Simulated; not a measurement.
# InP3: single-point calculation

System: InP3 (8 atoms in the cell).
Method: DFT LDA, scalar-relativistic, plane waves, PAW, no spin polarisation.

The structure derives from an entry of the Crystallography Open Database. Figures and captions count atoms from 1; the log counts them from 0 in places.

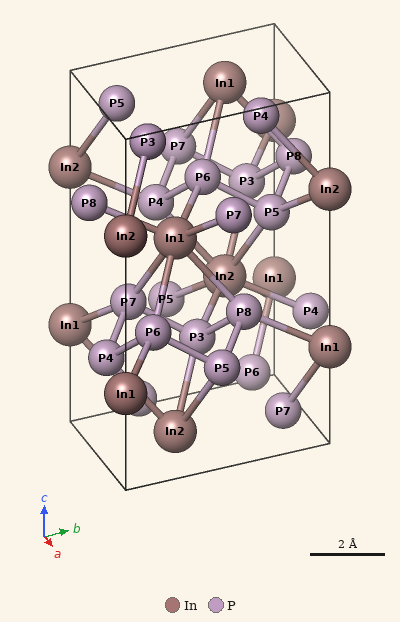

**Figure 1.** The structure as given in the input (ball-and-stick view of the cell 3 times as large as that of the calculation, set on its symmetry axes, seen slightly off an axis; atoms are numbered from 1 in the order of the input). An atom can appear more than once, as a periodic image. Near neighbours in the periodic cell (some may lie outside the picture): In has 6 P at 2.64 to 2.90 Å; P has 2 In at 2.64 to 2.90 Å and 2 P at 2.20 Å.

### Results in brief

```csv
quantity,value
outcome,converged
space group (tolerance 0.01 Å),R-3m (166)
electrons treated,56
free energy,−15270.9542 eV
Fermi energy,8.018 eV
gap on the k-point mesh,none (metallic)
pressure,−1.94 GPa
largest force (length of the vector),0.240 eV/Å
hardware,"4 threads of Oxide Virtual Turin-like (Zen 5), 32 GiB of memory available, shared host"
wall time,0.62 s (CPU time 1.7 s)
peak memory,0.5 GiB
```

### Input file
```yaml
crystal:
  lattice:
    - [3.7244993001, 2.1503406735, 3.295]
    - [-3.7244993001, 2.1503406735, 3.295]
    - [0.0, -4.300681347, 3.295]
  atoms:
    - { symbol: In, position: [0.2755, 0.2755, 0.2755] }
    - { symbol: In, position: [0.7245, 0.7245, 0.7245] }
    - { symbol: P, position: [0.7963, 0.2414, 0.7963] }
    - { symbol: P, position: [0.7963, 0.7963, 0.2414] }
    - { symbol: P, position: [0.2414, 0.7963, 0.7963] }
    - { symbol: P, position: [0.2037, 0.7586, 0.2037] }
    - { symbol: P, position: [0.7586, 0.2037, 0.2037] }
    - { symbol: P, position: [0.2037, 0.2037, 0.7586] }
basis:
  ecutwfc: 420
kpoints:
  mp_grid: { grid: [3, 3, 3] }
hamiltonian:
  xc: lda
scf:
  occupations: { method: gaussian, width: 0.1 }
output:
  forces: true
  stress: true
  eigenvalues: true
```

Launch command:
```bash
dft run input.yaml --threads 4 --pin off --max-ram 12288MiB --backend cpu --events-out ev --progress --plain --runs-dir out
```

### What the program printed
```
Engine: dft, x86_64-unknown-linux-gnu
Pseudopotentials: kind: paw
Pseudopotential: In, paw, valence charge 13, recommended cutoff 420 eV (normal), In.paw
Pseudopotential: P, paw, valence charge 5, recommended cutoff 420 eV (normal), P.paw
Functional definition: SPW92
  exchange = slater_x
  correlation = pw_c
Crystal: 8 atoms, lattice volume = 158.337 Å³
Basis set: ecut = 420 eV, 3089 PW (Γ)
Bands: 36, of which v1, the nominal top of the filled ones, is band 28 counted from 1 (27 counted from 0)
Symmetry: 12 space group operations
Space group: R-3m (ITA 166), of the structure as read, at distance tolerance 5.4e-5 Å
k-points: 6 of 27
Non-local potential: In, projectors of the file, l = 0: 2, l = 1: 2, l = 2: 2, l = 3: 2
Non-local potential: P, projectors of the file, l = 0: 2, l = 1: 2, l = 2: 2
PAW form: soft (Blöchl's): semilocal exchange-correlation on the pseudo side does not see the compensation charge
PAW frozen core: In, regenerated for the run's functional, and the local potential with it (the file was generated under x = pbe(κ = 0.804, μ = 0.2195149727645171), c = pbe(β = 0.06672455060314922))
PAW frozen core: P, regenerated for the run's functional, and the local potential with it (the file was generated under x = pbe(κ = 0.804, μ = 0.2195149727645171), c = pbe(β = 0.06672455060314922))
PAW one-centre angular grid: In, 590 points (default); XC on 64 Gauss nodes
PAW one-centre angular grid: P, 110 points (default); XC on 64 Gauss nodes
Initial density: superposition of atomic densities (neutral atoms: chi_scale 0, normalization atom), corrected by the library's trained network
Initial wavefunctions: pseudopotential atomic-orbital guess
Functional: x = slater, c = lda
SCF iter   1: F=—  HF=-15270.968414 eV  |F-HF|=—  |Δ(HF+E_count)|=         —  Δρ=6.55e-3  dr2=5.18e-2  ethr=1.77e-3  ⟨swp⟩=10.0  Hψ=1189  notcnv=0
preconditioner: auto → Resta (q_TF=auto, 2.294 Å⁻¹)  ε∞=4.7  [insulator: Δε(μ)=0.109 eV  Ē_g=11.536 eV  σ=0.100 eV  W_gap=0.53  n_scr=26 (ndim 8)  ℏωp=22.1 eV  f_vac=0.000  D(μ)=2.82/eV (n_scr^D=18)  ε∞_Penn≈4.7]
SCF iter   2: F=—  HF=-15270.958612 eV  |F-HF|=—  |Δ(HF+E_count)|=   9.80e-3  Δρ=3.37e-3  dr2=1.50e-2  ethr=9.24e-5  ⟨swp⟩=2.8  Hψ=411  notcnv=0
SCF iter   3: F=—  HF=-15270.954215 eV  |F-HF|=—  |Δ(HF+E_count)|=   4.40e-3  Δρ=3.27e-4  dr2=1.69e-4  ethr=2.68e-5  ⟨swp⟩=2.8  Hψ=370  notcnv=0
automatic band count: iteration 3 solves 34 bands in place of 36: the levels show a gap, and the empty bands left out lie too high to hold charge; the band table lists the bands solved (type scf.n_extra_bands for more)
SCF iter   4: F=—  HF=-15270.954194 eV  |F-HF|=—  |Δ(HF+E_count)|=   2.11e-5  Δρ=9.44e-5  dr2=1.41e-5  ethr=3.02e-7  ⟨swp⟩=3.3  Hψ=348  notcnv=0
SCF iter   5: F=—  HF=-15270.954181 eV  |F-HF|=—  |Δ(HF+E_count)|=   1.22e-5  Δρ=1.92e-5  dr2=8.79e-7  ethr=2.53e-8  ⟨swp⟩=2.7  Hψ=348  notcnv=0
SCF iter   6: F=-15270.954182 eV  HF=-15270.954182 eV  |F-HF|=8.04e-9  |Δ(HF+E_count)|=   1.26e-7  Δρ=5.51e-6  dr2=6.73e-8  ethr=1.79e-10  ⟨swp⟩=9.7  Hψ=1020  notcnv=0
SCF 1 converged in 6 iterations: F = -15270.954182 eV  dr2 = 6.73e-8
  greatest PAW one-centre occupation: 0.984 electrons in one spin orbital (limit 2), on the In atom at site 1 (counted from 0), in its partial waves of l = 2
```

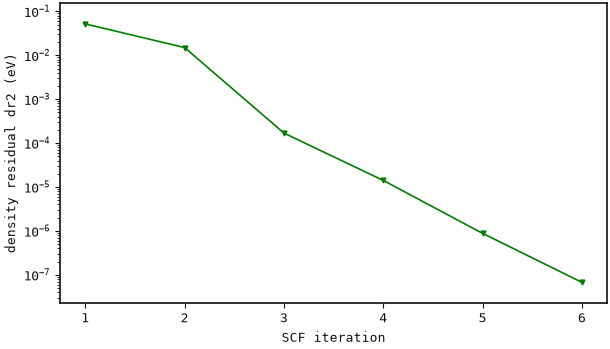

**Figure 2.** Convergence of the self-consistent field: density residual dr2 against the SCF iteration. The residual falls at every step.

```
SCF converged after 6 iterations
Free energy (F): -15270.954182 eV
Harris-Foulkes:  -15270.954182 eV  (|F-HF|=8.04e-9)
Internal energy: -15270.939729 eV  (E = F + TS)
E sigma→0 (E₀):  -15270.946955 eV
Entropy (-TS):   -0.014453 eV (-1.807 meV/atom)
Fermi energy:    8.018151 eV
--- Per-component energies (eV) ---
  E_band       = -25.514531
  E_kinetic    = 910.930181
  E_local      = -2865.408208  (includes V_loc(G=0)·N_el)
  E_nonlocal   = 952.687430
  E_hartree    = 1101.022532
  E_xc         = -793.975576
  E_vxc        = -567.423956  (∫ρ·V_xc dr)
  E_paw        = -11272.381933  (= ΣΔE_a)
  E_vpaw       = -658.350725  (= ΣTr[D̂ρ^β])
  E_aug_tail   = 0.000069  (compensation charges beyond the density's cutoff)
  E_ewald      = -3305.087405
  E_core_change = 1.273182  (= ΣΔE_core)
  E_smearing   = -0.014453  (= −TS)
  E_closure    = 0.000000  (closes the sum)
  Σ components = -15270.954182   (vs F -15270.954182, Δ=0.00e0)
--- Forces (eV/Å), atoms counted from 1 ---
  atom   1  In     0.00000000    -0.00000000     0.01273741
  atom   2  In     0.00000000     0.00000000    -0.01273741
  atom   3  P     -0.18403280     0.10625138    -0.11146477
  atom   4  P     -0.00000000    -0.21250277    -0.11146477
  atom   5  P      0.18403280     0.10625138    -0.11146477
  atom   6  P      0.18403280    -0.10625138     0.11146477
  atom   7  P     -0.18403280    -0.10625138     0.11146477
  atom   8  P      0.00000000     0.21250277     0.11146477
  max |Σ_I F_I| component: 5.55e-17 eV/Å
--- Stress (GPa, compression-positive) ---
       -1.962236       0.000000      -0.000000
        0.000000      -1.962236       0.000000
        0.000000       0.000000      -1.887509
  P = ⅓ Tr σ = -1.9373 GPa (-19.373 kbar)
--- Band table (eV; the first three rows and the last of 6) ---
  k-point 0: bands = ["-6.2331", "-6.2331", "-6.0988", "-6.0988", "-6.0273", "-6.0102", "-6.0000", "-5.9838", "-5.9838", "-5.9604", "-5.9604", "-3.2361", "-3.2361", "-0.0519", "-0.0519", "0.3825", "1.4853", "3.1651", "3.1651", "3.8280", "4.7951", "4.7951", "5.0579", "6.0153", "6.0153", "6.0952", "7.4948", "7.4948", "7.8633", "8.0437", "10.1743", "10.5145", "10.5145", "11.7846"]
  k-point 1: bands = ["-6.2602", "-6.2000", "-6.1203", "-6.0924", "-6.0290", "-6.0180", "-5.9812", "-5.9794", "-5.9699", "-5.9695", "-5.5843", "-3.9199", "-3.1394", "-0.4906", "-0.3573", "0.6421", "2.4187", "2.9471", "3.5411", "3.7018", "4.1173", "4.6276", "5.5106", "5.6225", "5.6791", "6.4777", "6.9325", "6.9895", "8.9172", "10.0553", "10.7626", "11.3869", "11.5528", "11.5660"]
  k-point 2: bands = ["-6.2523", "-6.1297", "-6.1250", "-6.0790", "-6.0558", "-6.0139", "-5.9969", "-5.9848", "-5.9725", "-5.9581", "-5.3440", "-3.8220", "-3.4615", "-1.2860", "-0.2502", "0.4584", "2.5678", "2.8387", "3.5403", "3.5482", "4.7504", "4.7929", "5.2934", "5.3266", "6.3547", "6.6993", "7.5193", "7.8564", "9.3152", "10.3349", "10.8407", "11.2410", "11.3125", "11.6323"]
  k-point 5: bands = ["-6.2302", "-6.1167", "-6.0901", "-6.0847", "-6.0487", "-6.0144", "-6.0025", "-5.9935", "-5.9711", "-5.9694", "-5.0581", "-3.8239", "-3.6407", "-1.3128", "-0.8652", "0.2066", "1.7029", "2.2392", "3.9522", "4.3332", "4.9380", "5.0810", "6.2466", "6.5176", "6.8497", "7.2538", "7.6249", "7.8515", "9.8963", "10.3213", "10.5490", "10.7699", "11.0979", "11.1353"]
```

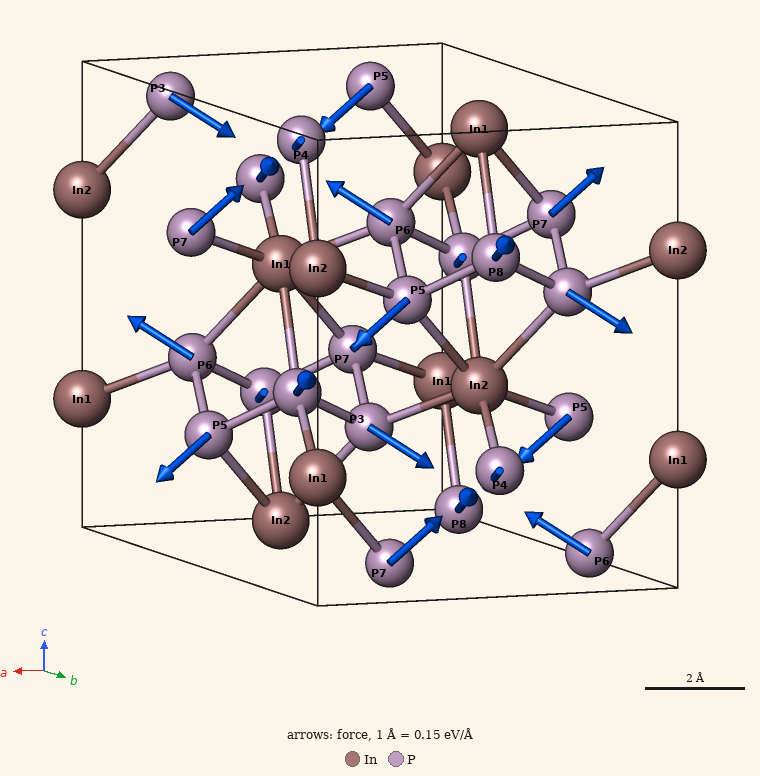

**Figure 3.** Forces on the atoms as blue arrows (ball-and-stick view of the cell 3 times as large as that of the calculation, set on its symmetry axes, seen at an oblique angle; atoms are numbered from 1 in the order of the input); the smallest are left out. The largest act on all 6 P atoms (0.24 eV/Å). The geometry is not a stationary point of this energy.

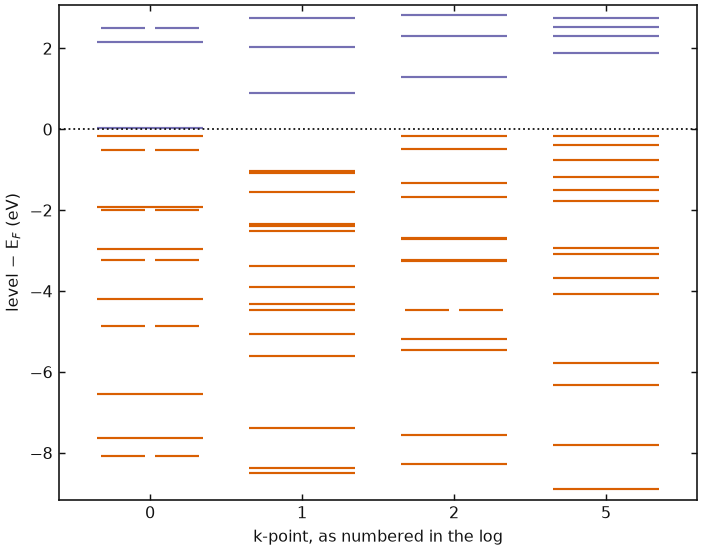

**Figure 4.** Kohn–Sham levels near the Fermi level (dotted) at the few k-points that the log prints; levels within 0.02 eV of each other stand side by side. The system is metallic on the full mesh.
